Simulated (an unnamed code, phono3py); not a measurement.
# Phonon transport in CaF2 (Fluorite, Fm-3m)

Aim: the lattice thermal conductivity of CaF2 (Fluorite) against temperature, and which phonons carry it.

Measurements to reproduce:
- thermal conductivity 9.76 W/m/K near room temperature (given in “Predicting the lattice thermal conductivity of solids by solving the Boltzmann transport equation: AFLOW - AAPL an automated, accurate and efficient framework”, 2017, arXiv:1611.05481)

Method: DFT LDA, scalar-relativistic, plane waves, PAW, in the unnamed code.

## Step 1: The starting structure

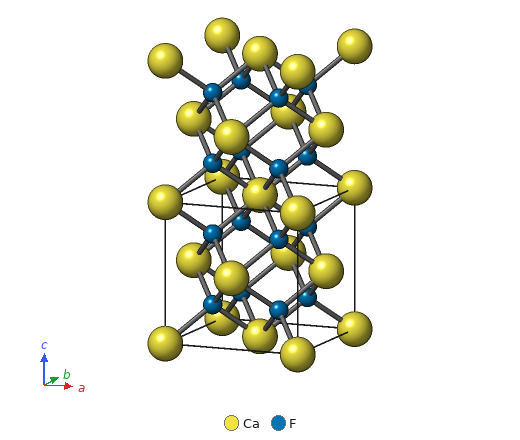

The cell as given, slightly off an axis (calcium yellow, fluorine blue). 1×1×2 cells are drawn. This picture shows the conventional cell, with its axes. Some periodic images of atoms are drawn too.

## Step 2: Probe on a coarse mesh

Before spending time, one coarse run tells the gap and the pressure of the starting cell.

Contents of input.yaml:

```yaml
crystal:
  lattice:
    - [0.0, 2.731, 2.731]
    - [2.731, 0.0, 2.731]
    - [2.731, 2.731, 0.0]
  atoms:
    - { symbol: Ca, position: [0.0, 0.0, 0.0] }
    - { symbol: F, position: [0.25, 0.25, 0.25] }
    - { symbol: F, position: [0.75, 0.75, 0.75] }
kpoints:
  mp_grid: { grid: [6, 6, 6] }
hamiltonian:
  xc: lda
scf:
  occupations: { method: gaussian, width: 0.1 }
output:
  forces: true
  stress: true
  eigenvalues: true
```

Launch:

```console
dft run input.yaml --threads 16 --pin off --max-ram 30720MiB --backend cpu --events-out ev --progress --plain --runs-dir out
```

Numbers of over 12 decimals in the logs are rounded to 6 here.

Output:

```text
Engine: dft, aarch64-unknown-linux-gnu
Pseudopotentials: kind: paw
Pseudopotential: Ca, paw, valence charge 10, recommended cutoff 420 eV (normal), Ca.paw
Pseudopotential: F, paw, valence charge 7, recommended cutoff 420 eV (normal), F.paw
Functional definition: SPW92
  exchange = slater_x
  correlation = pw_c
Crystal: 3 atoms, lattice volume = 40.738 Å³
Basis set: ecut = 420 eV, 821 PW (Γ)
Bands: 16, of which v1, the nominal top of the filled ones, is band 12 counted from 1 (11 counted from 0)
Symmetry: 48 space group operations
Space group: Fm-3m (ITA 225), of the structure as read, at distance tolerance 3.4e-5 Å
k-points: 16 of 216
Non-local potential: Ca, projectors of the file, l = 0: 3, l = 1: 2, l = 2: 2
Non-local potential: F, projectors of the file, l = 0: 2, l = 1: 2, l = 2: 1
PAW form: soft (Blöchl's): semilocal exchange-correlation on the pseudo side does not see the compensation charge
PAW frozen core: Ca, regenerated for the run's functional, and the local potential with it (the file was generated under x = pbe(κ = 0.804, μ = 0.219515), c = pbe(β = 0.066725))
PAW frozen core: F, regenerated for the run's functional, and the local potential with it (the file was generated under x = pbe(κ = 0.804, μ = 0.219515), c = pbe(β = 0.066725))
PAW one-centre angular grid: Ca, 110 points (default); XC on 64 Gauss nodes
PAW one-centre angular grid: F, 110 points (default); XC on 64 Gauss nodes
Initial density: superposition of atomic densities (neutral atoms: chi_scale 0, normalization atom), corrected by the library's trained network
Initial wavefunctions: pseudopotential atomic-orbital guess
Functional: x = slater, c = lda
SCF iter   1: F=—  HF=-3366.626215 eV  |F-HF|=—  |Δ(HF+E_count)|=         —  Δρ=1.95e-2  dr2=1.12e-1  ethr=1.77e-3  ⟨swp⟩=6.2  Hψ=1488  notcnv=0
preconditioner: auto → none  [insulator: Δε(μ)=6.639 eV  Ē_g=17.980 eV  σ=0.100 eV  W_gap=1.00  n_scr=14 (ndim 8)  ℏωp=27.3 eV  f_vac=0.118  D(μ)=0.00/eV (n_scr^D=0)  ε∞_Penn≈3.3]
SCF iter   2: F=—  HF=-3366.599708 eV  |F-HF|=—  |Δ(HF+E_count)|=   2.65e-2  Δρ=1.09e-2  dr2=2.38e-2  ethr=4.66e-4  ⟨swp⟩=2.0  Hψ=612  notcnv=0
SCF iter   3: F=—  HF=-3366.592189 eV  |F-HF|=—  |Δ(HF+E_count)|=   7.52e-3  Δρ=1.97e-3  dr2=7.85e-4  ethr=9.92e-5  ⟨swp⟩=2.0  Hψ=424  notcnv=0
SCF iter   4: F=—  HF=-3366.591940 eV  |F-HF|=—  |Δ(HF+E_count)|=   2.49e-4  Δρ=4.36e-4  dr2=2.12e-5  ethr=3.27e-6  ⟨swp⟩=2.0  Hψ=428  notcnv=0
SCF iter   5: F=—  HF=-3366.591931 eV  |F-HF|=—  |Δ(HF+E_count)|=   9.04e-6  Δρ=3.10e-5  dr2=1.39e-7  ethr=8.81e-8  ⟨swp⟩=2.2  Hψ=376  notcnv=0
SCF iter   6: F=-3366.591931 eV  HF=-3366.591931 eV  |F-HF|=2.61e-9  |Δ(HF+E_count)|=   7.67e-9  Δρ=3.24e-6  dr2=3.04e-9  ethr=4.17e-10  ⟨swp⟩=5.0  Hψ=1138  notcnv=0
SCF 1 converged in 6 iterations: F = -3366.591931 eV  dr2 = 3.04e-9
  greatest PAW one-centre occupation: 0.996 electrons in one spin orbital (limit 2), on the Ca atom at site 0 (counted from 0), in its partial waves of l = 0
SCF converged after 6 iterations
Free energy (F): -3366.591931 eV
Harris-Foulkes:  -3366.591931 eV  (|F-HF|=2.61e-9)
Internal energy: -3366.591931 eV  (E = F + TS)
E sigma→0 (E₀):  -3366.591931 eV
Fermi energy:    6.353894 eV
--- Per-component energies (eV) ---
  E_band       = -193.090568
  E_kinetic    = 688.886225
  E_local      = -1787.314280  (includes V_loc(G=0)·N_el)
  E_nonlocal   = 218.035522
  E_hartree    = 630.499404
  E_xc         = -292.599883
  E_vxc        = -373.773578  (∫ρ·V_xc dr)
  E_paw        = -1191.222247  (= ΣΔE_a)
  E_vpaw       = -199.925575  (= ΣTr[D̂ρ^β])
  E_aug_tail   = 0.004021  (compensation charges beyond the density's cutoff)
  E_ewald      = -1633.390363
  E_core_change = 0.509669  (= ΣΔE_core)
  E_smearing   = -0.000000  (= −TS)
  E_closure    = -0.000000  (closes the sum)
  Σ components = -3366.591931   (vs F -3366.591931, Δ=0.00e0)
--- Forces (eV/Å), atoms counted from 1 ---
  atom   1  Ca    -0.00000000     0.00000000     0.00000000
  atom   2  F      0.00000000     0.00000000    -0.00000000
  atom   3  F      0.00000000    -0.00000000    -0.00000000
  max |Σ_I F_I| component: 6.94e-18 eV/Å
--- Stress (GPa, compression-positive) ---
       -6.452604       0.000000      -0.000000
        0.000000      -6.452604      -0.000000
       -0.000000       0.000000      -6.452604
  P = ⅓ Tr σ = -6.4526 GPa (-64.526 kbar)
--- Band table (eV; the first three rows and the last of 16) ---
  k-point 0: bands = [... 8 lower, 0.7286, 2.6314, 2.6314, 2.6314, 9.8157, 11.9369, 11.9369, 14.0858]
  k-point 1: bands = [... 8 lower, 0.9525, 2.3168, 2.5039, 2.5039, 10.4972, 11.9931, 11.9931, 13.8407]
  k-point 2: bands = [... 8 lower, 1.3810, 1.8090, 2.2216, 2.2216, 11.7575, 12.1037, 12.1037, 13.5616]
  k-point 15: bands = [... 8 lower, 1.5100, 2.1624, 2.5775, 2.8277, 11.0086, 12.5047, 12.6530, 13.0878]
```

Wall time 0.41 s (16 threads of Arm Neoverse N1, shared host); peak memory 0.3 GiB; 1.9 s of CPU time.

This step gave:

```yaml
pressure: -6.453 GPa
gap_on_the_k_mesh: 6.925 eV
volume_per_atom: 13.58 Å³
```

The start is under -6.5 GPa at this level and looks like an insulator or semiconductor on this mesh.

## Step 3: Relaxation

The vibrations must be taken about the equilibrium of this functional, not about the starting cell, so the structure is relaxed.

input.yaml, the sections that differ from step 2:

```yaml
kpoints:
  mp_grid: { grid: [8, 8, 8] }
scf:
  occupations: { method: gaussian, width: 0.02 }
output:
  forces: true
  stress: true
  eigenvalues: true
  write_density: true
  write_potential: true
  elf: true
  volumetric_format: npy
relax:
  adjacent_minimum: "off"
  f_tol: 0.005
  max_steps: 80
  cell: { stress_tol: 0.05 }
# crystal, hamiltonian: as in step 2
```

Output:

```text
[...]
Crystal: 3 atoms, lattice volume = 40.738 Å³
Basis set: ecut = 420 eV, 821 PW (Γ)
Bands: 16, of which v1, the nominal top of the filled ones, is band 12 counted from 1 (11 counted from 0)
Symmetry: 48 space group operations
[...]
k-points: 29 of 512
[...]
SCF iter   1: F=—  HF=-3366.626207 eV  |F-HF|=—  |Δ(HF+E_count)|=         —  Δρ=1.95e-2  dr2=1.12e-1  ethr=1.77e-3  ⟨swp⟩=7.0  Hψ=2875  notcnv=0
[...]
SCF iter   6: F=-3366.591874 eV  HF=-3366.591874 eV  |F-HF|=2.98e-9  |Δ(HF+E_count)|=   8.69e-9  Δρ=3.42e-6  dr2=3.42e-9  ethr=4.17e-10  ⟨swp⟩=8.3  Hψ=2884  notcnv=0
SCF 1 converged in 6 iterations: F = -3366.591874 eV  dr2 = 3.42e-9
[...]
relax step   1: F+E_penalty+E_count = -3366.59187441 eV  Δ(F+E_penalty+E_count) = +0.000e0 eV  max|allowed force component| = 3.084e-18 eV/Å  Δτ_max = 0.0000 Å  P = -6.453 GPa  Ω = 40.738 Å³  (6 SCF iters, dr2 threshold 1.00e-7 eV, accepted)
Crystal: 3 atoms, lattice volume = 38.194 Å³
Basis set: ecut = 420 eV, 725 PW (Γ)
[...]
iter 1 solved again at ethr=6.03e-5 eV; its pass at ethr=3.10e-3 eV (dr2=1.45e-2 eV) is discarded
[...]
SCF iter   6: F=-3366.663766 eV  HF=-3366.663766 eV  |F-HF|=4.57e-9  |Δ(HF+E_count)|=   1.27e-7  Δρ=3.61e-6  dr2=4.83e-9  ethr=1.01e-9  ⟨swp⟩=5.8  Hψ=2773  notcnv=0
SCF 2 converged in 6 iterations: F = -3366.663766 eV  dr2 = 4.83e-9
relax step   2: F+E_penalty+E_count = -3366.66376600 eV  Δ(F+E_penalty+E_count) = -7.189e-2 eV  max|allowed force component| = 5.223e-17 eV/Å  Δτ_max = 0.0000 Å  P = -0.613 GPa  Ω = 38.194 Å³  energy of the carried Pulay correction = +1.343e-2 eV  (6 SCF iters, dr2 threshold 3.00e-7 eV, accepted)
Crystal: 3 atoms, lattice volume = 37.945 Å³
[...]
SCF iter   4: F=-3366.665556 eV  HF=-3366.665556 eV  |F-HF|=3.33e-8  |Δ(HF+E_count)|=   1.55e-6  Δρ=3.28e-5  dr2=2.36e-7  ethr=1.25e-9  ⟨swp⟩=6.8  Hψ=3025  notcnv=0
SCF 3 converged in 4 iterations: F = -3366.665556 eV  dr2 = 2.36e-7
relax step   3: F+E_penalty+E_count = -3366.66555629 eV  Δ(F+E_penalty+E_count) = -1.790e-3 eV  max|allowed force component| = 5.204e-17 eV/Å  Δτ_max = 0.0000 Å  P = +0.061 GPa  Ω = 37.945 Å³  energy of the carried Pulay correction = +1.479e-2 eV  (4 SCF iters, dr2 threshold 3.00e-7 eV, accepted)
[...]
relax step   4: F+E_penalty+E_count = -3366.66543720 eV  Δ(F+E_penalty+E_count) = +1.191e-4 eV  max|allowed force component| = 2.621e-17 eV/Å  Δτ_max = 0.0000 Å  P = +0.000 GPa  Ω = 37.968 Å³  energy of the carried Pulay correction = +1.467e-2 eV  (4 SCF iters, dr2 threshold 9.44e-9 eV, accepted)
[...]
relax step   5: F+E_penalty+E_count = -3366.65555052 eV  Δ(F+E_penalty+E_count) = +9.887e-3 eV  max|allowed force component| = 2.621e-17 eV/Å  Δτ_max = 0.0000 Å  P = -0.528 GPa  Ω = 37.968 Å³  stress off target by 5.28e-1 GPa  SCF on the basis re-selected at this cell (its energy is not comparable with the rows above)  (6 SCF iters)
[...]
relax step   6: F+E_penalty+E_count = -3366.65691758 eV  Δ(F+E_penalty+E_count) = -1.367e-3 eV  max|allowed force component| = 3.624e-17 eV/Å  Δτ_max = 0.0000 Å  P = +0.016 GPa  Ω = 37.773 Å³  energy of the carried Pulay correction = +1.056e-3 eV  (4 SCF iters, dr2 threshold 3.00e-7 eV, accepted)
[...]
SCF iter   1: F=—  HF=-3366.656055 eV  |F-HF|=—  |Δ(HF+E_count)|=         —  Δρ=4.92e-5  dr2=2.05e-7  ethr=1.06e-6  ⟨swp⟩=2.2  Hψ=3928  notcnv=0
eigensolver tolerance schedule: the retry pair's looser diagonalisation over-reported the residual by 1242.26 of it (diagonalisation noise at 0.74 of the residual, at the tolerance the schedule requests for it); recorded, not acted on — ethr = c·dr2/N_el stays at c = 1.0e-1
[...]
SCF iter   2: F=—  HF=-3366.656054 eV  |F-HF|=—  |Δ(HF+E_count)|=   1.25e-6  Δρ=2.07e-5  dr2=5.35e-8  ethr=8.55e-10  ⟨swp⟩=2.1  Hψ=799  notcnv=0
[...]
SCF iter   5: F=-3366.656054 eV  HF=-3366.656054 eV  |F-HF|=4.55e-12  |Δ(HF+E_count)|=  3.05e-11  Δρ=3.09e-7  dr2=8.58e-12  ethr=1.00e-12  ⟨swp⟩=4.0  Hψ=2207  notcnv=0
SCF 7 converged in 5 iterations: F = -3366.656054 eV  dr2 = 8.58e-12
relax step   7: F+E_penalty+E_count = -3366.65605355 eV  Δ(F+E_penalty+E_count) = +8.640e-4 eV  max|allowed force component| = 4.163e-17 eV/Å  Δτ_max = 0.0000 Å  P = -0.015 GPa  Ω = 37.773 Å³  stress off target by 1.45e-2 GPa  SCF on the basis re-selected at this cell (its energy is not comparable with the rows above)  (5 SCF iters)
[...]
SCF converged after 5 iterations
Free energy (F): -3366.656054 eV
[...]
Internal energy: -3366.656054 eV  (E = F + TS)
E sigma→0 (E₀):  -3366.656054 eV
Fermi energy:    7.343429 eV
[...]
--- Stress (GPa, compression-positive) ---
       -0.014514      -0.000000      -0.000000
       -0.000000      -0.014514       0.000000
       -0.000000       0.000000      -0.014514
  P = ⅓ Tr σ = -0.0145 GPa (-0.145 kbar)
--- Band table (eV; the first three rows and the last of 29) ---
  k-point 0: bands = [... 8 lower, 1.2400, 3.3821, 3.3821, 3.3821, 11.0337, 12.9762, 12.9762, 15.4554]
  k-point 1: bands = [... 8 lower, 1.3979, 3.1769, 3.3001, 3.3001, 11.4520, 13.0179, 13.0179, 15.2834]
  k-point 2: bands = [... 8 lower, 1.7685, 2.7502, 3.0965, 3.0965, 12.3734, 13.1148, 13.1148, 15.0017]
  k-point 28: bands = [... 8 lower, 2.5108, 2.5108, 3.3296, 3.5501, 12.0929, 13.6721, 13.9737, 13.9737]
--- Relaxed structure (5 steps of the walk, 5 accepted, 2 SCFs on fresh bases) ---
  F+E_penalty+E_count = -3366.65605355 eV   max|allowed force component| = 4.163e-17 eV/Å   (the final SCF, on the basis selected at the relaxed cell)
  cell:  # Å, volume = 37.7734 Å³
    - [0, 2.663088, 2.663088]
    - [2.663088, 0, 2.663088]
    - [2.663088, 2.663088, 0]
  atoms:
    - { symbol: Ca, position: [0, 0, 0] }
    - { symbol: F, position: [0.250000, 0.250000, 0.250000] }
    - { symbol: F, position: [0.75, 0.75, 0.75] }
```

It took 2.6 s on 16 threads; peak memory 0.36 GiB.

Relaxation path:

| step | energy less that of the first step (eV) | largest force component (eV/Å) | pressure (GPa) | volume (Å³) |
| --- | --- | --- | --- | --- |
| 1 | 0.0000 | 0.0000 | -6.45 | 40.74 |
| 2 | -0.0719 | 0.0000 | -0.61 | 38.19 |
| 3 | -0.0737 | 0.0000 | 0.06 | 37.95 |
| 4 | -0.0736 | 0.0000 | 0.00 | 37.97 |
| 5* | -0.0637 | 0.0000 | -0.53 | 37.97 |
| 6 | -0.0650 | 0.0000 | 0.02 | 37.77 |
| 7* | -0.0642 | 0.0000 | -0.01 | 37.77 |

Relaxation steps marked * repeat the geometry before them on a plane-wave basis chosen anew for their cell, so energy and pressure can jump there.

Forces are held to the 48 operations that the run works with; a distortion that breaks them can't arise in this run.

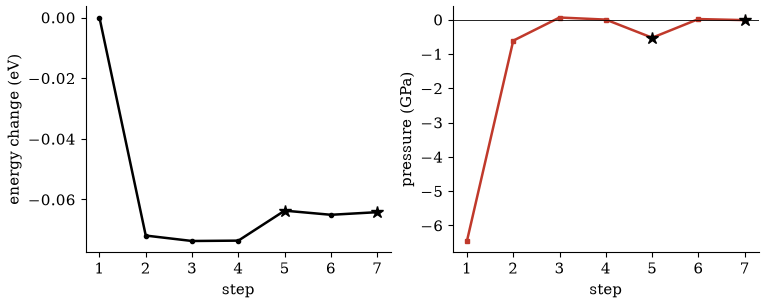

Energy and pressure along the relaxation. Stars mark steps on a basis chosen anew.

| conventional cell, symmetrised | before | after | change |
| --- | --- | --- | --- |
| a (Å) | 5.462 | 5.326 | -2.5 % |
| b (Å) | 5.462 | 5.326 | -2.5 % |
| c (Å) | 5.462 | 5.326 | -2.5 % |
| volume (Å³/atom) | 13.58 | 12.59 | -7.3 % |

The relaxed structure:

```xyz
3
Lattice="0.0000 2.6631 2.6631 2.6631 0.0000 2.6631 2.6631 2.6631 0.0000" Properties=species:S:1:pos:R:3 pbc="T T T"
Ca    0.0000    0.0000    0.0000
F     1.3315    1.3315    1.3315
F     3.9946    3.9946    3.9946
```

Numbers from this step:

| Quantity | Value |
| --- | --- |
| pressure | -0.01451 GPa |
| gap on the k-mesh | 7.381 eV |
| volume per atom | 12.59 Å³ |

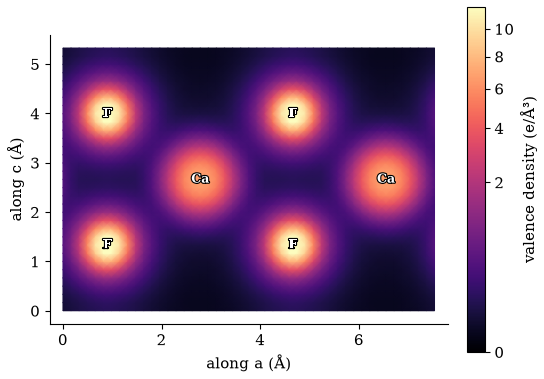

Valence density in the ac plane of a cell with a along [110], b along [-110] and c along [001] of the cube at fractional y = 0.000, with atoms of Ca and F within 0.2 Å of it. It is the smooth field of the valence electrons, not physical close to the nuclei. The map starts off the cell's origin, so that atoms lie inside it. The colour scale is stretched toward low values.

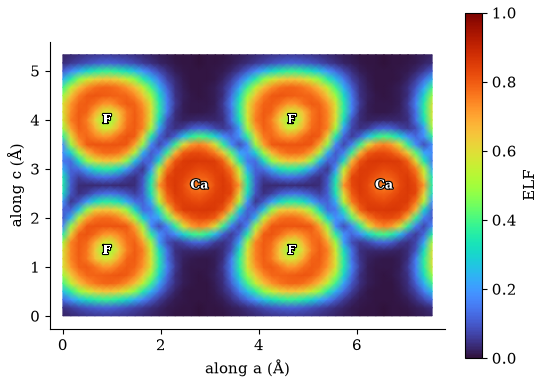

ELF in the ac plane of a cell with a along [110], b along [-110] and c along [001] of the cube at fractional y = 0.000, with atoms of Ca and F within 0.2 Å of it. It is the smooth field of the valence electrons, not physical close to the nuclei. The map starts off the cell's origin, so that atoms lie inside it.

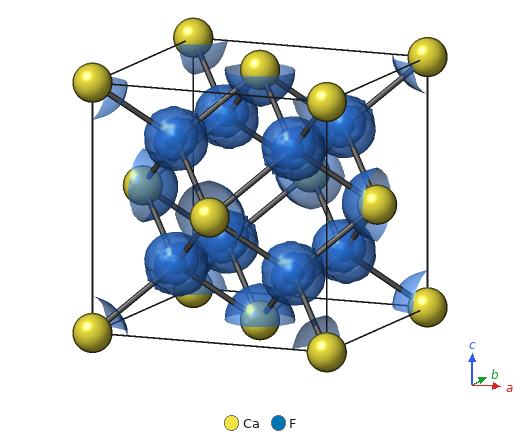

Surface of ELF = 0.78.

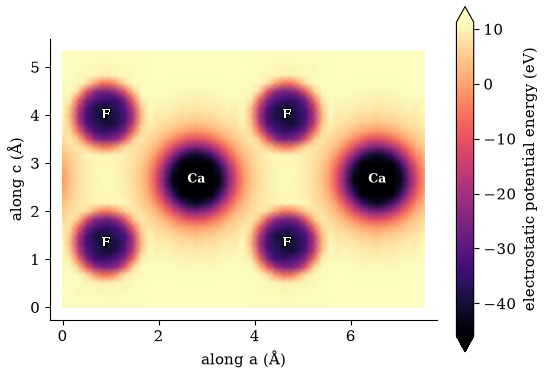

Electrostatic potential energy in the ac plane of a cell with a along [110], b along [-110] and c along [001] of the cube at fractional y = 0.000, with atoms of Ca and F within 0.2 Å of it. With pseudopotentials it is smooth inside the atoms' cores, unlike the true potential. The map starts off the cell's origin, so that atoms lie inside it.

The relaxation ends with a pressure of -0.01 GPa.

## Step 4: Tight relaxation

The relaxation is repeated with tighter thresholds on force and stress, since phonons are sensitive to what is left; a change of mesh or smearing in the input moves the cell too.

Contents of input.yaml:

```yaml
crystal:
  lattice:
    - [0.0, 2.6630876877, 2.6630876877]
    - [2.6630876877, 0.0, 2.6630876877]
    - [2.6630876877, 2.6630876877, 0.0]
  atoms:
    - { symbol: Ca, position: [0.0, 0.0, 0.0] }
    - { symbol: F, position: [0.25, 0.25, 0.25] }
    - { symbol: F, position: [0.75, 0.75, 0.75] }
kpoints:
  mp_grid: { grid: [9, 9, 9] }
hamiltonian:
  xc: lda
scf:
  occupations: { method: fixed }
output:
  forces: true
  stress: true
  eigenvalues: true
relax:
  adjacent_minimum: "off"
  f_tol: 0.001
  max_steps: 60
  cell: { stress_tol: 0.01 }
```

Output:

```text
[...]
Crystal: 3 atoms, lattice volume = 37.773 Å³
Basis set: ecut = 420 eV, 725 PW (Γ)
Bands: 16, of which v1, the nominal top of the filled ones, is band 12 counted from 1 (11 counted from 0)
Symmetry: 48 space group operations
[...]
k-points: 35 of 729
[...]
k-point 34: bands = [... 8 lower, 2.3757, 2.6232, 3.3239, 3.4965, 12.1070, 13.6571, 13.9266, 14.0883]
--- Relaxed structure (2 steps of the walk, 2 accepted, 1 SCFs on fresh bases) ---
[...]
cell:  # Å, volume = 37.7689 Å³
    - [0, 2.662982, 2.662982]
    - [2.662982, 0.0, 2.662982]
    - [2.662982, 2.662982, 0]
  atoms:
    - { symbol: Ca, position: [0, 0, 0] }
    - { symbol: F, position: [0.25, 0.25, 0.25] }
    - { symbol: F, position: [0.75, 0.75, 0.75] }
[key lines of the parts left out:]
SCF converged after 6 iterations
Free energy (F): -3366.655828 eV
Fermi energy:    3.633684 eV
P = ⅓ Tr σ = -0.0038 GPa (-0.038 kbar)
```

Elapsed: 1.2 s, on 16 threads; peak memory 0.35 GiB.

Little changed from the start: no atom moved by 0.005 Å and no cell edge by 0.1 %.

Numbers from this step:

```
pressure          : -0.003809 GPa
gap on the k-mesh : 7.402 eV
```

The residual pressure is -0.0038 GPa, small enough for phonons.

## Step 5: A faulty attempt

This input was changed on purpose, to see how the program answers.

Contents of input.yaml:

```yaml
crystal:
  lattice:
    - [0.0, 2.6629823478, 2.6629823478]
    - [2.6629823478, 0.0, 2.6629823478]
    - [2.6629823478, 2.6629823478, 0.0]
  atoms:
    - { symbol: Ca, position: [0.0, 0.0, 0.0] }
    - { symbol: F, position: [0.25, 0.25, 0.25] }
    - { symbol: F, position: [0.75, 0.75, 0.75] }
kpoints:
  mp_grid: { grid: [6, 6, 6] }
hamiltonian:
  xc: lda
scf:
  occupations: { method: fixed }
  max_iter: 50
output:
  eigenvalues: true
phonons:
  supercell: [2, 2, 2]
  dielectric: false
  third_order: { supercell: [2, 2, 2], pair_cutoff: 2.456 }
  lattice_thermal_conductivity:
    qmesh: [11, 11, 11]
    temperatures: [-10, 0, 300]
    isotope_mass_variance: [{ species: Ca, variance: 0.0002976 }, { species: F, variance: 0.0 }]
```

Output:

```text
Error: invalid value for `phonons.lattice_thermal_conductivity.temperatures`: every temperature must be finite and > 0; got -10 K
```

Elapsed: 0.03 s, on 16 threads; peak memory 0.031 GiB.

The input was rejected at the start.

The program's message: “Error: invalid value for `phonons.lattice_thermal_conductivity.temperatures`: every temperature must be finite and > 0; got -10 K”

The fault put into the input: a temperature of 0 K or below.

[end of part 1 of 4]

[Logs are printed without paths, hosts, clocks, repeated set-up lines and the standing remarks that a program may print on its own settings, such as how far it seeks lower states.]

[Hosts, paths, dates, database ids (printed as entryN), source tags and the programs' standing remarks are cut or masked in the printed files.]

[A step with changed settings may run another functional than the one named; its input shows which.]
